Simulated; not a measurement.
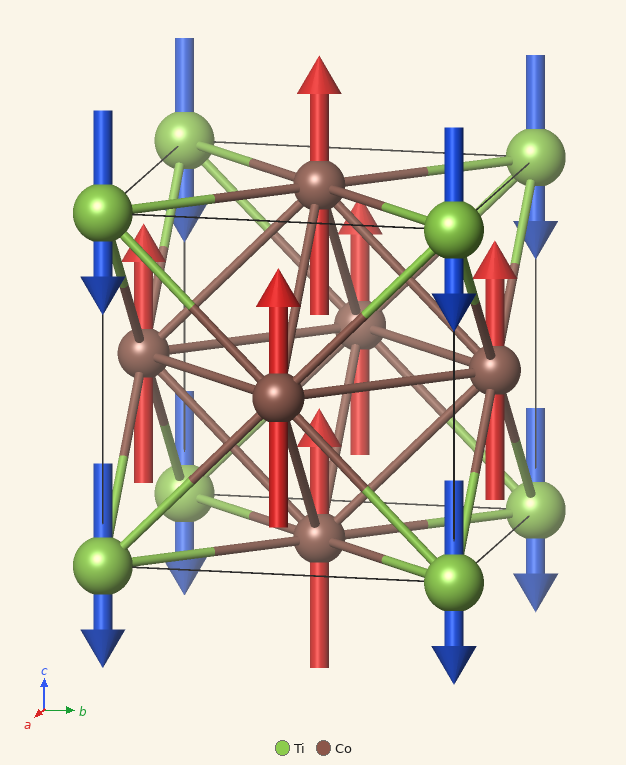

The image is a ball-and-stick drawing of a crystal, viewed slightly off an axis. The edges of the simulation cell are marked. Arrows are the site magnetic moments above 0.25 μB; longer means larger, and red and blue are up and down (without spin-orbit coupling the axis itself is arbitrary).

This is the state reached for TiCo₃. Level of theory and settings: DFT PBE, scalar-relativistic, plane waves, PAW, a cutoff energy of 420 eV, k-grid 12×12×12, Gaussian smearing of 0.2 eV, collinear spins.

**Which kind of magnetic order is this?**

Ferrimagnetic (within this cell). Site moments: 1 Ti −0.4 μB and 3 Co +1.1 μB. The net spin moment of the whole cell is 2.6 μB.

The initial geometry was a structure as deposited in the Crystallography Open Database. Earlier steps of the study may have refined or changed the cell and positions. It was run through an electronic-structure code as a DFT input.

The PBE single point behind this (4 atoms in its input) took 3.1 min (wall time) on 2 threads of Intel Xeon Platinum 8488C (Sapphire Rapids), with a peak memory of 5.1 GiB. The host was shared, and the program was a development build.
